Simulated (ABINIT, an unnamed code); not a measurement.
# AgCl (Pm-3m): Bethe-Salpeter spectra with ABINIT, part 3 of 3

Aim: follow the lowest exciton of AgCl (Pm-3m) as the mesh is refined.

ABINIT 10.8.3 and the unnamed code; LDA and many-body steps on it, plane waves. Known limits of the many-body steps: not at the basis limit; d shell near the gap, gap tends to lie low; no spin-orbit coupling; coarse k mesh; bindings not settled in the k mesh.

So far. Step 8 (Dielectric constant by perturbation theory): The field response gives a mean ε∞ of 6.30, which the model screening below takes as its input. Step 10 (Empty states on the mesh, 6×6×6 mesh, 27 bands): On this mesh the gap is 0.572 eV.

### Step 12. Empty states on the mesh, 8×8×8 mesh, 27 bands

This step: DFT, LDA, plane waves, norm-conserving pseudopotentials.

The input, run.abi:

```
acell 3*1.0 Angstrom
rprim 
  3.433973000000 0.000000000000 0.000000000000
  0.000000000000 3.433973000000 0.000000000000
  0.000000000000 0.000000000000 3.433973000000
ntypat 2
znucl 47 17
natom 2
typat 1 2
xred 
  0.000000000000 0.000000000000 0.000000000000
  0.500000000000 0.500000000000 0.500000000000
pp_dirpath "pseudos"
pseudos "Ag.upf, Cl.upf"
ecut 39
ngkpt 8 8 8
nshiftk 1
shiftk 0.11 0.21 0.31
kptopt 3
chksymbreak 0
iscf -2
irdden 1
istwfk *1
nband 27
nbdbuf 4
tolwfr 1e-09
nstep 60
prtvol 0
indata_prefix "in"
outdata_prefix "out"
tmpdata_prefix "tmp"
```

On the command line:

```bash
$ OMP_NUM_THREADS=1 mpirun -n 4 abinit run.abi > log
```

Numbers of over 12 decimals in the logs are rounded to 6 here.

What it wrote:

```text
.Version 10.8.3 of ABINIT. v10.8.2 released Aug 2026.

 Symmetries : space group Pm -3 m (#221); Bravais cP (primitive cubic)
[... echo of the input left out ...]
== DATASET  1 ==================================================================
-   mpi_nproc: 4, omp_nthreads: 1 (-1 if OMP is not activated)

--- !DatasetInfo
iteration_state: {dtset: 1, }
dimensions: {natom: 2, nkpt: 512, mband: 27, nsppol: 1, nspinor: 1, nspden: 1, mpw: 3198, }
cutoff_energies: {ecut:  39.0, pawecutdg:  -1.0, }
[...]
0.09522    0.09751    0.10889    0.11176    0.11347    0.18203    0.50314    0.50343
   0.64533    0.65121    0.65573    0.74365    0.74881    0.75383    0.89119    0.90023
   0.90647    0.94997    0.95887
 prteigrs : prtvol=0 or 1, do not print more k-points.

== END DATASET(S) ==============================================================
================================================================================

 -outvars: echo values of variables after computation  --------
            nband          27
             nkpt         512
          spgroup         221
 [... the other variables as echoed above ...]

 Calculation completed.
```

This step gave:

| Item | Value |
| --- | --- |
| gap | 0.4482 eV |
| k of the valence top | -0.4862, 0.0263, 0.0388 |
| k of the conduction bottom | 0.0138, 0.0263, 0.0388 |
| least direct gap | 1.866 eV |
| k points computed | 512 |
| lowest point of the top converged band, above the valence top | 17.40 eV |

On this mesh the gap is 0.448 eV.

### Step 13. Denser, shifted k mesh (8×8×8)

This step: Bethe-Salpeter equation on LDA with a scissors shift, plane waves, norm-conserving pseudopotentials.

run.abi, as its differences from that of step 12:

```diff
@@ -20,10 +20,23 @@
 chksymbreak 0
-iscf -2
+istwfk *1
+occopt 1
+irdwfk 1
+optdriver 99
+bs_calctype 1
+mbpt_sciss 1.435 eV
+bs_loband 10
+nband 16
+bs_exchange_term 1
+bs_coulomb_term 21
+bs_coupling 0
+bs_algorithm 2
+bs_freq_mesh 0 9 0.05 eV
+zcut 0.15 eV
+ecuteps 3
+ecutwfn 19.5
+inclvkb 2
+mdf_epsinf 6.3
 irdden 1
-istwfk *1
-nband 27
-nbdbuf 4
-tolwfr 1e-09
-nstep 60
-prtvol 0
+bs_haydock_niter 300
+bs_haydock_tol -0.02 0
 indata_prefix "in"
```

What it wrote:

```text
.Version 10.8.3 of ABINIT. v10.8.2 released Aug 2026.

 Symmetries : space group Pm -3 m (#221); Bravais cP (primitive cubic)
[... echo of the input left out ...]
== DATASET  1 ==================================================================
-   mpi_nproc: 4, omp_nthreads: 1 (-1 if OMP is not activated)

--- !DatasetInfo
iteration_state: {dtset: 1, }
dimensions: {natom: 2, nkpt: 512, mband: 16, nsppol: 1, nspinor: 1, nspden: 1, mpw: 1149, }
cutoff_energies: {ecut:  19.5, pawecutdg:  -1.0, }
[...]
0.0500   4.8931   0.0042   3.9225   0.0014   4.3340   0.0021
   0.1000   4.8952   0.0085   3.9231   0.0027   4.3350   0.0041
[...]
0.4000   4.9378   0.0353   3.9369   0.0111   4.3557   0.0168
   0.4500   4.9502   0.0401   3.9408   0.0126   4.3616   0.0190

== END DATASET(S) ==============================================================
================================================================================

 -outvars: echo values of variables after computation  --------
           etotal      0.0000000000E+00
            nband          16
             nkpt         512
          spgroup         221
 [... the other variables as echoed above ...]

 Calculation completed.
```

Numbers from this step:

* direct gap of the transition levels: 3.300 eV
* transitions in the window: 6144
* Coulomb term of one mesh cell: 0.2362 eV

### Step 14. Two recursion steps

run.abi, as its differences from that of step 13:

```diff
@@ -15,6 +15,6 @@
 ecut 39
-ngkpt 8 8 8
+ngkpt 4 4 4
 nshiftk 1
-shiftk 0.11 0.21 0.31
-kptopt 3
+shiftk 0 0 0
+kptopt 1
 chksymbreak 0
@@ -27,16 +27,14 @@
 bs_loband 10
-nband 16
+nband 15
 bs_exchange_term 1
-bs_coulomb_term 21
+bs_coulomb_term 11
 bs_coupling 0
 bs_algorithm 2
-bs_freq_mesh 0 9 0.05 eV
+bs_freq_mesh 0 6 0.05 eV
 zcut 0.15 eV
-ecuteps 3
+ecuteps 4
 ecutwfn 19.5
 inclvkb 2
-mdf_epsinf 6.3
-irdden 1
-bs_haydock_niter 300
-bs_haydock_tol -0.02 0
+irdscr 1
+bs_haydock_niter 2
 indata_prefix "in"
```

What it wrote:

```text
.Version 10.8.3 of ABINIT. v10.8.2 released Aug 2026.

 Symmetries : space group Pm -3 m (#221); Bravais cP (primitive cubic)
[... echo of the input left out ...]
== DATASET  1 ==================================================================
-   mpi_nproc: 4, omp_nthreads: 1 (-1 if OMP is not activated)

--- !DatasetInfo
iteration_state: {dtset: 1, }
dimensions: {natom: 2, nkpt: 10, mband: 15, nsppol: 1, nspinor: 1, nspden: 1, mpw: 1141, }
cutoff_energies: {ecut:  19.5, pawecutdg:  -1.0, }
electrons: {nelect:   2.60000000E+01, charge:   0.00000000E+00, occopt:   1.00000000E+00, tsmear:   1.00000000E-02, }

 Exciton: Calculation of dielectric properties by solving the Bethe-Salpeter equation
 in frequency domain and reciprocal space on a transitions basis set.
 Based on a program developed by L. Reining, V. Olevano, F. Sottile,
 S. Albrecht, and G. Onida. Incorporated in ABINIT by M. Giantomassi.

.Using double precision arithmetic ; gwpc =  8

[... cell and pseudopotentials left out ...]
--------------------------------------------------------------------------------

 ==== K-mesh for the wavefunctions ====
 Number of points in the irreducible wedge :    10
[... list of points left out ...]
 Together with 48 symmetry operations and time-reversal symmetry
 yields    64 points in the full Brillouin Zone.

 ==== Q-mesh for the screening function ====
 Number of points in the irreducible wedge :    10
[... list of points left out ...]
 Together with 48 symmetry operations and time-reversal symmetry
 yields    64 points in the full Brillouin Zone.

 vcoul_init : cutoff-mode = AUXILIARY_FUNCTION
 q-points for optical limit:   1
     1)      0.000010    0.000020    0.000030
 setmesh: FFT mesh size selected  =    20x   20x   20
[...]
q = (  1.032799  0.000000  0.000000) [r.l.u.]
 q = (  0.000000  1.032799  0.000000) [r.l.u.]
 q = (  0.000000  0.000000  1.032799) [r.l.u.]
 q = (  1.032799  0.000000  0.000000) [r.l.u.]
 q = (  0.000000  1.032799  0.000000) [r.l.u.]
 q = (  0.000000  0.000000  1.032799) [r.l.u.]
 Number of electrons calculated from density =   25.9777; Expected =   26.0000
 average of density, n =  0.095063
 r_s =    1.3592
 omega_plasma =   29.7415 [eV]

. Writing resonant excitonic Hamiltonian on file out_BSR; file size=   0.00 [Gb].
 Writing KS-RPA macroscopic dielectric function without local fields to file: out_RPA_NLF_MDF
 Writing GW-RPA macroscopic dielectric function without local fields to file: out_GW_NLF_MDF
 WARNING: Haydock algorithm did not converge within   2.00E-02 after 2 iterations.
 WARNING: Haydock algorithm did not converge within   2.00E-02 after 2 iterations.
 WARNING: Haydock algorithm did not converge within   2.00E-02 after 2 iterations.
 WARNING: Haydock algorithm did not converge within   2.00E-02 after 2 iterations.
 WARNING: Haydock algorithm did not converge within   2.00E-02 after 2 iterations.
 WARNING: Haydock algorithm did not converge within   2.00E-02 after 2 iterations.
 Writing EXC Macroscopic dielectric function to file: out_EXC_MDF

 Macroscopic dielectric function:
 omega [eV] <KS_RPA_nlf>  <GW_RPA_nlf>  <BSE>
   0.0000   6.5439   0.0000   4.7590   0.0000   8.8816   0.0000
   0.0500   6.5459   0.0126   4.7595   0.0029   8.8824   0.0046
   0.1000   6.5521   0.0253   4.7609   0.0058   8.8847   0.0091
[...]
0.4000   6.6804   0.1091   4.7898   0.0236   8.9298   0.0349
   0.4500   6.7185   0.1254   4.7982   0.0267   8.9423   0.0387

== END DATASET(S) ==============================================================
================================================================================

 -outvars: echo values of variables after computation  --------
           etotal      0.0000000000E+00
            nband          15
             nkpt          10
          spgroup         221
 [... the other variables as echoed above ...]

 Calculation completed.
```

The run ended normally, though the input holds a fault or crude settings.

The fault put into this input: two recursion steps.

### Step 15. The runs together

```csv
run,mesh,transitions,broadening (eV),direct gap (eV),lowest state (eV),binding (eV),mesh cell's term (eV),tallest peak (eV),height
excitons,4×4×4,1536,0.15,3.222,2.878,0.344,0.356,3.90,16.1
triplet (no exchange term),4×4×4,1024,0.15,3.222,2.859,0.363,0.356,-,-
beyond Tamm-Dancoff,4×4×4,1024,0.15,3.222,2.880,0.342,0.356,3.90,15.6
model screening,4×4×4,1536,0.15,3.222,-,-,0.472,3.75,15.8
"denser, shifted k mesh (6×6×6)",6×6×6,5184,0.15,3.366,-,-,0.315,6.45,7.31
"denser, shifted k mesh (8×8×8)",8×8×8,6144,0.15,3.300,-,-,0.236,5.45,6.05
```

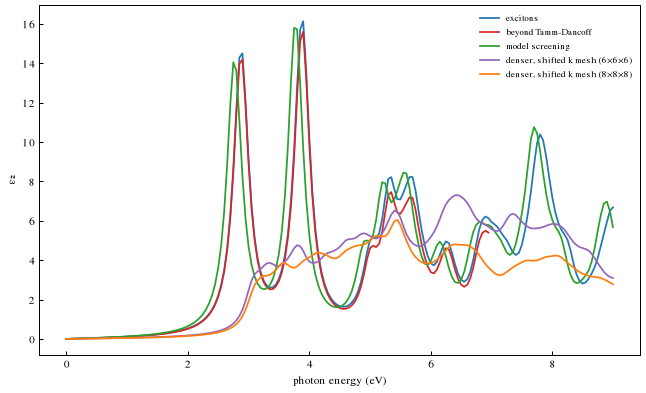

The spectra of the runs.

### Step 16. What came out

| Property | Result |
| --- | --- |
| excitons | lowest state 2.878 eV (not settled in the k mesh) |
| triplet (no exchange term) | lowest state 2.859 eV (not settled in the k mesh) |
| beyond Tamm-Dancoff | lowest state 2.880 eV (not settled in the k mesh) |
| model screening | tallest peak 3.8 eV |
| denser, shifted k mesh (6×6×6) | tallest peak 6.5 eV |
| denser, shifted k mesh (8×8×8) | tallest peak 5.5 eV |

On the 4×4×4 mesh the lowest exciton lies at 2.878 eV, 0.344 eV below the direct gap; one cell of the mesh carries a screened Coulomb term of 0.36 eV, so this binding is not shown settled. Triplet (no exchange term), against «excitons (4×4×4)»: the lowest state moves by −0.019 eV (keys changed: nband, bs_exchange_term and bs_freq_mesh). Triplets are dark. Beyond Tamm-Dancoff, against «excitons (4×4×4)»: the lowest state stays within 0.01 eV (keys changed: nband, bs_coupling and bs_freq_mesh). Model screening, against «excitons (4×4×4)»: the tallest peak goes from 3.90 eV to 3.75 eV (keys changed: bs_coulomb_term, bs_algorithm, irdscr, mdf_epsinf, irdden, bs_haydock_niter and bs_haydock_tol). Denser, shifted k mesh (6×6×6), against «model screening (4×4×4)»: the tallest peak goes from 3.75 eV to 6.45 eV (keys changed: ngkpt, shiftk, kptopt and ecuteps). Denser, shifted k mesh (8×8×8), against «denser, shifted k mesh (6×6×6)»: the tallest peak goes from 6.45 eV to 5.45 eV (keys changed: ngkpt, bs_loband and the band window). For «beyond Tamm-Dancoff» the program prints the energy to 0.01 eV alone, so further digits and smaller shifts mean nothing. A rigid shift treats all transitions alike. In the G0W0 table the openings from the upper filled bands to the empty bands at the same k run from +1.36 to +1.69 eV (median +1.59), where the shift is +1.44 eV, so peaks stand off by such differences. Lines within a few meV of each other can be one level split by numerical noise, or distinct levels. Screening is static and electronic alone, and only transitions inside the band window count. The 4×4×4 mesh is coarse for this cell, which bears on the long-range parts of exchange and screening. A d shell, filled or nearly so, lies near the gap. One-shot GW converges very slowly in bands there, not always from below, and on a semilocal start the gap tends to come out low; starts rich in exact exchange can overshoot instead. The many-body steps are scalar-relativistic: spin-orbit coupling is not in them.

[Paths, hosts, dates, memory and timing lines, banners, echoed tables and standing remarks are left out of the program output.]

[Logs are printed without paths, hosts, clocks, repeated set-up lines and the standing remarks that a program may print on its own settings, such as how far it seeks lower states.]

[Runs of the session that timed out or met a known fault of the program may be left out.]

[Hosts, paths, dates, database ids (printed as entryN), source tags and the programs' standing remarks are cut or masked in the printed files.]

[G0W0 gaps are taken among the corrected bands and points alone; a level outside them can change the order at an edge.]

[Where the unnamed code stands beside ABINIT at settings called matched, ABINIT's density can come from a denser mesh and the files from another edition; pairs whose starting gaps differed by over 0.03 eV were left out, so agreement reads better than it is.]
